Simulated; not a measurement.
# C: a γ-surface, part 3 of 4

Aim: for C, map the stacking-fault energy over a (0 0 1) plane.

DFT PBEsol, scalar-relativistic, plane waves, PAW. Earlier steps stand in the parts before.

### Step 20. Point p = 0.167, q = 0.333

The input, input.yaml:

```yaml
crystal:
  lattice:
    - [0.0, 2.4588631543, 0.0]
    - [-2.1294220588, 1.2294315772, 0.0088643343]
    - [-0.6360474554, 0.8196210514, 10.8824333734]
  atoms:
    - { symbol: C, position: [0.4722176942, 0.9444333983, 0.1666968199] }
    - { symbol: C, position: [0.6944399164, 0.0555445094, 0.8333634866] }
    - { symbol: C, position: [0.0833288053, 0.4999889539, 0.5000301532] }
    - { symbol: C, position: [0.4166656391, -0.1666667316, 0.5000031801] }
    - { symbol: C, position: [0.805554528, 0.2777777128, 0.1666698468] }
    - { symbol: C, position: [0.0277767502, 0.3888888239, 0.8333365134] }
basis:
  ecutwfc: 420
kpoints:
  mp_grid: { grid: [12, 12, 3] }
hamiltonian:
  xc: pbesol
scf:
  occupations: { method: gaussian, width: 0.05 }
output:
  forces: true
  stress: true
  eigenvalues: true
```

Command:

```
$ dft run input.yaml --threads 2 --pin off --max-ram 5120MiB --backend cpu --events-out ev --progress --plain --runs-dir out
```

Standard output, shortened:

```text
[...]
SCF converged after 6 iterations
Free energy (F): -1480.129979 eV
[...]
E sigma→0 (E₀):  -1480.129765 eV
Entropy (-TS):   -0.000429 eV (-0.072 meV/atom)
Fermi energy:    6.126257 eV
[...]
--- Forces (eV/Å), atoms counted from 1 ---
  atom   1  C     -0.00002868    -0.00422758     0.01351519
  atom   2  C     -0.00105688     0.00409655    -0.00942952
  atom   3  C     -0.00042576     0.00272969     0.00719711
[...]
--- Stress (GPa, compression-positive) ---
        0.013445      -0.003947       0.019883
       -0.003947       0.037446      -0.124549
        0.019884      -0.124549       0.140752
  P = ⅓ Tr σ = 0.0639 GPa (0.639 kbar)
--- Band table (eV; the first three rows and the last of 218) ---
  k-point 0: bands = ["-13.4891", "-13.3675", "-13.3667", "-1.9118", "-1.9082", "-0.8757", "3.1362", "3.1375", "3.1429", "3.1431", "3.1434", "3.1440", "9.6470", "13.0280", "13.0299", "14.4833", "14.4868"]
[...]
```

Wall time 3.8 s (2 threads of AMD EPYC 7R43 (Zen 3), shared host); peak memory 0.5 GiB.

### Step 21. At p = 0.167, q = 0.667

The input, input.yaml:

```yaml
crystal:
  lattice:
    - [0.0, 2.4588631543, 0.0]
    - [-2.1294220588, 1.2294315772, 0.0088643343]
    - [-1.3458548084, 1.2294315772, 10.8853881515]
  atoms:
    - { symbol: C, position: [0.4722176942, 0.8888677917, 0.1666968199] }
    - { symbol: C, position: [0.6944399164, -0.2222433194, 0.8333634866] }
    - { symbol: C, position: [0.0833288053, 0.3333122361, 0.5000301532] }
    - { symbol: C, position: [0.4166656391, -0.3333344583, 0.5000031801] }
    - { symbol: C, position: [0.805554528, 0.2222210972, 0.1666698468] }
    - { symbol: C, position: [0.0277767502, 0.1111099861, 0.8333365134] }
basis:
  ecutwfc: 420
kpoints:
  mp_grid: { grid: [12, 12, 3] }
hamiltonian:
  xc: pbesol
scf:
  occupations: { method: gaussian, width: 0.05 }
output:
  forces: true
  stress: true
  eigenvalues: true
```

Command:

```
$ dft run input.yaml --threads 2 --pin off --max-ram 5120MiB --backend cpu --events-out ev --progress --plain --runs-dir out
```

Standard output, shortened:

```text
[...]
SCF converged after 6 iterations
Free energy (F): -1480.133475 eV
[...]
E sigma→0 (E₀):  -1480.133450 eV
Entropy (-TS):   -0.000050 eV (-0.008 meV/atom)
Fermi energy:    6.125720 eV
[...]
--- Forces (eV/Å), atoms counted from 1 ---
  atom   1  C     -0.00501571    -0.00004397     0.01245347
  atom   2  C      0.00530310    -0.00004727    -0.00136288
  atom   3  C      0.00176209    -0.00004527     0.00865093
[...]
--- Stress (GPa, compression-positive) ---
        0.075097      -0.000315      -0.159882
       -0.000315       0.021500      -0.000266
       -0.159880      -0.000266       0.014386
  P = ⅓ Tr σ = 0.0370 GPa (0.370 kbar)
--- Band table (eV; the first three rows and the last of 218) ---
  k-point 0: bands = ["-13.4903", "-13.3685", "-13.3681", "-1.9118", "-1.9097", "-0.8769", "3.1361", "3.1370", "3.1389", "3.1416", "3.1417", "3.1428", "9.6452", "13.0262", "13.0271", "14.4844", "14.4887"]
[...]
```

Run time: 3.6 s. Hardware: 2 threads of AMD EPYC 7R43 (Zen 3), shared host; peak memory 0.49 GiB.

### Step 22. Point p = 0.333, q = 0.167

The input, input.yaml:

```yaml
crystal:
  lattice:
    - [0.0, 2.4588631543, 0.0]
    - [-2.1294220588, 1.2294315772, 0.0088643343]
    - [-0.281143779, 1.0245263143, 10.8809559843]
  atoms:
    - { symbol: C, position: [0.4444348909, 0.9722162016, 0.1666968199] }
    - { symbol: C, position: [0.555546002, 0.1944384238, 0.8333634866] }
    - { symbol: C, position: [-9.5535e-06, 0.5833273127, 0.5000301532] }
    - { symbol: C, position: [0.3333317758, -0.0833328683, 0.5000031801] }
    - { symbol: C, position: [0.7777762202, 0.3055560206, 0.1666698468] }
    - { symbol: C, position: [-0.1111126687, 0.5277782428, 0.8333365134] }
basis:
  ecutwfc: 420
kpoints:
  mp_grid: { grid: [12, 12, 3] }
hamiltonian:
  xc: pbesol
scf:
  occupations: { method: gaussian, width: 0.05 }
output:
  forces: true
  stress: true
  eigenvalues: true
  write_density: true
  write_potential: true
  elf: true
  volumetric_format: npy
```

Command:

```
$ dft run input.yaml --threads 2 --pin off --max-ram 5120MiB --backend cpu --events-out ev --progress --plain --runs-dir out
```

Standard output, shortened:

```text
[...]
SCF converged after 6 iterations
Free energy (F): -1480.130025 eV
[...]
E sigma→0 (E₀):  -1480.129817 eV
Entropy (-TS):   -0.000415 eV (-0.069 meV/atom)
Fermi energy:    6.126273 eV
[...]
--- Forces (eV/Å), atoms counted from 1 ---
  atom   1  C      0.00368712    -0.00207374     0.01338838
  atom   2  C     -0.00343939     0.00257981    -0.00931056
  atom   3  C     -0.00257643     0.00139711     0.00724208
[...]
--- Stress (GPa, compression-positive) ---
        0.032700      -0.013458       0.099118
       -0.013458       0.019717      -0.076142
        0.099119      -0.076142       0.136453
  P = ⅓ Tr σ = 0.0630 GPa (0.630 kbar)
--- Band table (eV; the first three rows and the last of 218) ---
  k-point 0: bands = ["-13.4891", "-13.3675", "-13.3667", "-1.9118", "-1.9082", "-0.8757", "3.1365", "3.1373", "3.1427", "3.1430", "3.1433", "3.1441", "9.6469", "13.0279", "13.0298", "14.4836", "14.4867", "14.5032"]
[...]
```

It took 6.3 s on 2 threads of AMD EPYC 7R43 (Zen 3), shared host; peak memory 0.5 GiB.

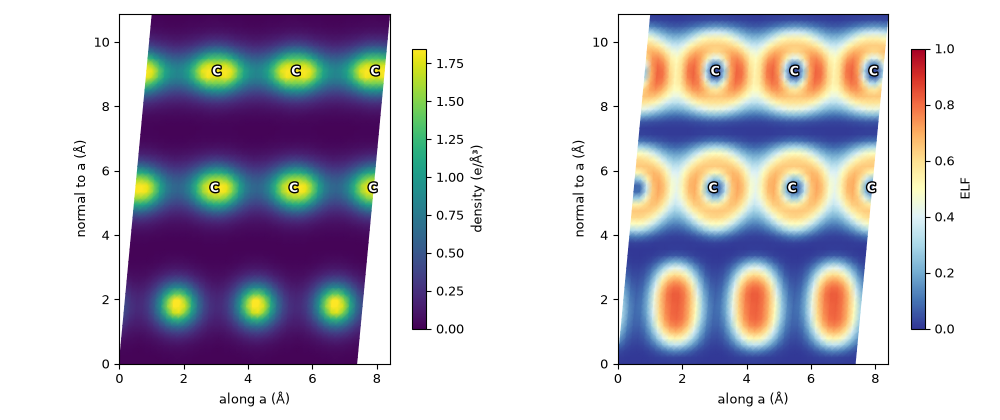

Density (left) and ELF (right) in a lattice plane of the grid's cell (edges 2.46 and 10.93 Å, at 0.528 of the third edge), which holds C. Only atoms in the plane are labelled; the density scale stops at 1.85 e/Å³. Both are smooth fields of the valence electrons: close to the nuclei they are not physical.

Maxima of ELF outside the ion cores: 0.94 on the C–C line, 0.7 Å from C.

### Step 23. At p = 0.333, q = 0.500

The input, input.yaml:

```yaml
crystal:
  lattice:
    - [0.0, 2.4588631543, 0.0]
    - [-2.1294220588, 1.2294315772, 0.0088643343]
    - [-0.9909511319, 1.43433684, 10.8839107624]
  atoms:
    - { symbol: C, position: [0.4444348909, 0.916650595, 0.1666968199] }
    - { symbol: C, position: [0.555546002, -0.083349405, 0.8333634866] }
    - { symbol: C, position: [-9.5535e-06, 0.416650595, 0.5000301532] }
    - { symbol: C, position: [0.3333317758, -0.250000595, 0.5000031801] }
    - { symbol: C, position: [0.7777762202, 0.249999405, 0.1666698468] }
    - { symbol: C, position: [-0.1111126687, 0.249999405, 0.8333365134] }
basis:
  ecutwfc: 420
kpoints:
  mp_grid: { grid: [12, 12, 3] }
hamiltonian:
  xc: pbesol
scf:
  occupations: { method: gaussian, width: 0.05 }
output:
  forces: true
  stress: true
  eigenvalues: true
```

Command:

```
$ dft run input.yaml --threads 2 --pin off --max-ram 5120MiB --backend cpu --events-out ev --progress --plain --runs-dir out
```

Standard output, shortened:

```text
[...]
SCF converged after 6 iterations
Free energy (F): -1480.129887 eV
[...]
E sigma→0 (E₀):  -1480.129650 eV
Entropy (-TS):   -0.000475 eV (-0.079 meV/atom)
Fermi energy:    6.126391 eV
[...]
--- Forces (eV/Å), atoms counted from 1 ---
  atom   1  C     -0.00367529     0.00217240     0.01341984
  atom   2  C      0.00336509    -0.00147034    -0.00975858
  atom   3  C      0.00225648    -0.00136105     0.00700317
[...]
--- Stress (GPa, compression-positive) ---
        0.032989      -0.009534      -0.114290
       -0.009534       0.014981       0.048494
       -0.114290       0.048494       0.149970
  P = ⅓ Tr σ = 0.0660 GPa (0.660 kbar)
--- Band table (eV; the first three rows and the last of 218) ---
  k-point 0: bands = ["-13.4891", "-13.3675", "-13.3666", "-1.9118", "-1.9081", "-0.8756", "3.1366", "3.1373", "3.1429", "3.1431", "3.1433", "3.1442", "9.6470", "13.0280", "13.0300", "14.4836", "14.4865"]
[...]
```

It took 7.9 s on 2 threads of AMD EPYC 7R43 (Zen 3), shared host; peak memory 0.49 GiB.

### Step 24. A further run, with the input changed

input.yaml: that of step 23 with these lines changed.

```diff
@@ -2,5 +2,5 @@
   lattice:
-    - [0.0, 2.4588631543, 0.0]
-    - [-2.1294220588, 1.2294315772, 0.0088643343]
-    - [-0.9909511319, 1.43433684, 10.8839107624]
+    - [0.0, 1.72120421, 0.0]
+    - [-1.49059544, 0.8606021, 0.00620503]
+    - [-0.69366579, 1.00403579, 7.61873753]
   atoms:
@@ -20,5 +20,6 @@
   occupations: { method: gaussian, width: 0.05 }
+  max_iter: 75
 output:
   forces: true
+  eigenvalues: true
   stress: true
-  eigenvalues: true
```

Command:

```
$ dft run input.yaml --threads 2 --pin off --max-ram 5120MiB --backend cpu --events-out ev --progress --plain --runs-dir out
```

Standard output, shortened:

```text
Warning: RAYON_NUM_THREADS=2 ignored (pool sized by the plan → 2); use --threads N
[...]
Pseudopotentials: kind: paw
Pseudopotential: C, paw, valence charge 4, recommended cutoff 420 eV (normal), C.paw
Functional definition: PBEsol
[...]
Crystal: 6 atoms, lattice volume = 19.539 Å³
Basis set: ecut = 420 eV, 363 PW (Γ), exchange–correlation on 24×24×108 points (8 copies of the dense FFT grid, shifted against one another)
[...]
  atom   6  C      0.09331169    -0.04382851    -0.16089345
[...]
--- Stress (GPa, compression-positive) ---
     2459.640117      -0.190281     -12.460260
       -0.190281    2459.502463       1.186893
      -12.460262       1.186899      55.849879
  P = ⅓ Tr σ = 1658.3308 GPa (16583.308 kbar)
--- Band table (eV; the first three rows and the last of 218) ---
  k-point 0: bands = ["-6.9691", "-5.9174", "-5.9155", "3.6111", "3.6268", "7.3300", "23.0576", "23.0627", "23.0937", "23.0944", "23.0962", "23.1015", "24.8391", "32.8348", "32.8534", "41.8216", "41.8351", "41.9291"]
[...]
```

Run time: 3.7 s. Hardware: 2 threads of AMD EPYC 7R43 (Zen 3), shared host; peak memory 0.38 GiB.

### Step 25. Can this result be trusted?

This run ends as converged. It gives a pressure of 1658 GPa, far from the sound run.

The structure was scaled down until the atoms press into each other. The shortest distance in the input is 0.99 Å, between atoms 1 (C) and 5 (C).

The cure: use the intended lattice or bond lengths.

```tsv
run	ending	energy change	pressure (GPa)	gap (eV)	force (eV/Å)	cycles	time
step 23	converged	0	0.1	0.07	0.01	6	7.9 s
altered	converged	+14.64 eV/atom	1658.3	0.00	0.19	8	3.7 s
```

Changing the structure moves the energy by +14.64 eV/atom, and the pressure goes from 0.1 to 1658.3 GPa, the gap on the mesh closes (it was 0.07 eV) and the largest force goes from 0.01 to 0.19 eV/Å. Cost: 8 SCF cycles against 6, 3.7 s against 7.9 s.

### Step 26. At p = 0.333, q = 0.833

The input, input.yaml:

```yaml
crystal:
  lattice:
    - [0.0, 2.4588631543, 0.0]
    - [-2.1294220588, 1.2294315772, 0.0088643343]
    - [-1.7007584848, 1.8441473657, 10.8868655405]
  atoms:
    - { symbol: C, position: [0.4444348909, 0.8610849884, 0.1666968199] }
    - { symbol: C, position: [0.555546002, -0.3611372339, 0.8333634866] }
    - { symbol: C, position: [-9.5535e-06, 0.2499738772, 0.5000301532] }
    - { symbol: C, position: [0.3333317758, -0.4166683217, 0.5000031801] }
    - { symbol: C, position: [0.7777762202, 0.1944427894, 0.1666698468] }
    - { symbol: C, position: [-0.1111126687, -0.0277794328, 0.8333365134] }
basis:
  ecutwfc: 420
kpoints:
  mp_grid: { grid: [12, 12, 3] }
hamiltonian:
  xc: pbesol
scf:
  occupations: { method: gaussian, width: 0.05 }
output:
  forces: true
  stress: true
  eigenvalues: true
```

Command:

```
$ dft run input.yaml --threads 2 --pin off --max-ram 5120MiB --backend cpu --events-out ev --progress --plain --runs-dir out
```

Standard output, shortened:

```text
Warning: RAYON_NUM_THREADS=2 ignored (pool sized by the plan → 2); use --threads N
[...]
Pseudopotentials: kind: paw
Pseudopotential: C, paw, valence charge 4, recommended cutoff 420 eV (normal), C.paw
Functional definition: PBEsol
[...]
Crystal: 6 atoms, lattice volume = 56.966 Å³
Basis set: ecut = 420 eV, 1081 PW (Γ), exchange–correlation on 36×36×150 points (8 copies of the dense FFT grid, shifted against one another)
[...]
  atom   6  C      0.00013783    -0.00022772    -0.00723858
[...]
--- Stress (GPa, compression-positive) ---
        0.096160      -0.039518      -0.035672
       -0.039518       0.048182      -0.045027
       -0.035672      -0.045027      -0.100616
  P = ⅓ Tr σ = 0.0146 GPa (0.146 kbar)
--- Band table (eV; the first three rows and the last of 218) ---
  k-point 0: bands = ["-13.4913", "-13.3694", "-13.3694", "-1.9116", "-1.9110", "-0.8781", "3.1346", "3.1351", "3.1371", "3.1396", "3.1404", "3.1439", "9.6436", "13.0244", "13.0244", "14.4824", "14.4845", "14.4912"]
[...]
```

Wall time 6 s (2 threads of AMD EPYC 7R43 (Zen 3), shared host); peak memory 0.49 GiB.

### Step 27. Changing settings: basis.precision f64, preconditioner kerker, eigensolver.kind davidson

input.yaml: that of step 26 with these lines changed.

```diff
@@ -14,2 +14,3 @@
   ecutwfc: 420
+  precision: f64
 kpoints:
@@ -20,5 +21,7 @@
   occupations: { method: gaussian, width: 0.05 }
+  mixing: { preconditioner: kerker }
+  eigensolver: { kind: davidson }
 output:
   forces: true
+  eigenvalues: true
   stress: true
-  eigenvalues: true
```

Command:

```
$ dft run input.yaml --threads 2 --pin off --max-ram 5120MiB --backend cpu --events-out ev --progress --plain --runs-dir out
```

Standard output, shortened:

```text
Warning: RAYON_NUM_THREADS=2 ignored (pool sized by the plan → 2); use --threads N
[...]
Pseudopotentials: kind: paw
Pseudopotential: C, paw, valence charge 4, recommended cutoff 420 eV (normal), C.paw
Functional definition: PBEsol
[...]
Crystal: 6 atoms, lattice volume = 56.966 Å³
Basis set: ecut = 420 eV, 1081 PW (Γ), exchange–correlation on 36×36×150 points (8 copies of the dense FFT grid, shifted against one another)
[...]
  atom   6  C      0.00008023    -0.00032463    -0.00717646
[...]
--- Stress (GPa, compression-positive) ---
        0.095402      -0.038987      -0.035672
       -0.038987       0.048035      -0.045036
       -0.035672      -0.045036      -0.100155
  P = ⅓ Tr σ = 0.0144 GPa (0.144 kbar)
--- Band table (eV; the first three rows and the last of 218) ---
  k-point 0: bands = ["-13.4914", "-13.3698", "-13.3693", "-1.9116", "-1.9114", "-0.8782", "3.1346", "3.1348", "3.1366", "3.1397", "3.1400", "3.1438", "9.6433", "13.0240", "13.0240", "14.4824"]
[...]
```

It took 5.7 s on 2 threads of AMD EPYC 7R43 (Zen 3), shared host; peak memory 0.41 GiB.

```tsv
run	ending	energy change	pressure (GPa)	gap (eV)	force (eV/Å)	cycles	time
step 26	converged	0	0.0	0.24	0.01	6	6 s
variant	converged	0.0 meV/atom	0.0	0.24	0.01	6	5.7 s
```

Energy and cycle count are those of the reference, so the change (arithmetic precision, mixing and solver) left the result and the number of cycles as they were.

### Step 28. Point p = 0.500, q = 0.000

The input, input.yaml:

```yaml
crystal:
  lattice:
    - [0.0, 2.4588631543, 0.0]
    - [-2.1294220588, 1.2294315772, 0.0088643343]
    - [0.0737598975, 1.2294315772, 10.8794785953]
  atoms:
    - { symbol: C, position: [0.4166520876, 0.9999990049, 0.1666968199] }
    - { symbol: C, position: [0.4166520876, 0.3333323383, 0.8333634866] }
    - { symbol: C, position: [-0.0833479124, 0.6666656716, 0.5000301532] }
    - { symbol: C, position: [0.2499979124, 9.951e-07, 0.5000031801] }
    - { symbol: C, position: [0.7499979124, 0.3333343284, 0.1666698468] }
    - { symbol: C, position: [-0.2500020876, 0.6666676617, 0.8333365134] }
basis:
  ecutwfc: 420
kpoints:
  mp_grid: { grid: [12, 12, 3] }
hamiltonian:
  xc: pbesol
scf:
  occupations: { method: gaussian, width: 0.05 }
output:
  forces: true
  stress: true
  eigenvalues: true
```

Command:

```
$ dft run input.yaml --threads 2 --pin off --max-ram 5120MiB --backend cpu --events-out ev --progress --plain --runs-dir out
```

Standard output, shortened:

```text
[...]
SCF converged after 6 iterations
Free energy (F): -1480.132669 eV
[...]
E sigma→0 (E₀):  -1480.132510 eV
Entropy (-TS):   -0.000319 eV (-0.053 meV/atom)
Fermi energy:    6.125562 eV
[...]
--- Forces (eV/Å), atoms counted from 1 ---
  atom   1  C      0.00444990     0.00000042     0.00782515
  atom   2  C     -0.00319197    -0.00000030    -0.00514254
  atom   3  C     -0.00330820    -0.00000091     0.00776160
[...]
--- Stress (GPa, compression-positive) ---
        0.075623       0.000072       0.105536
        0.000072       0.023835      -0.000318
        0.105536      -0.000318       0.023954
  P = ⅓ Tr σ = 0.0411 GPa (0.411 kbar)
--- Band table (eV; the first three rows and the last of 218) ---
  k-point 0: bands = ["-13.4901", "-13.3684", "-13.3680", "-1.9117", "-1.9095", "-0.8768", "3.1361", "3.1375", "3.1389", "3.1415", "3.1420", "3.1430", "9.6452", "13.0263", "13.0270", "14.4845", "14.4894", "14.4943"]
[...]
```

Wall time 7.2 s (2 threads of AMD EPYC 7R43 (Zen 3), shared host); peak memory 0.49 GiB.

[end of part 3 of 4]
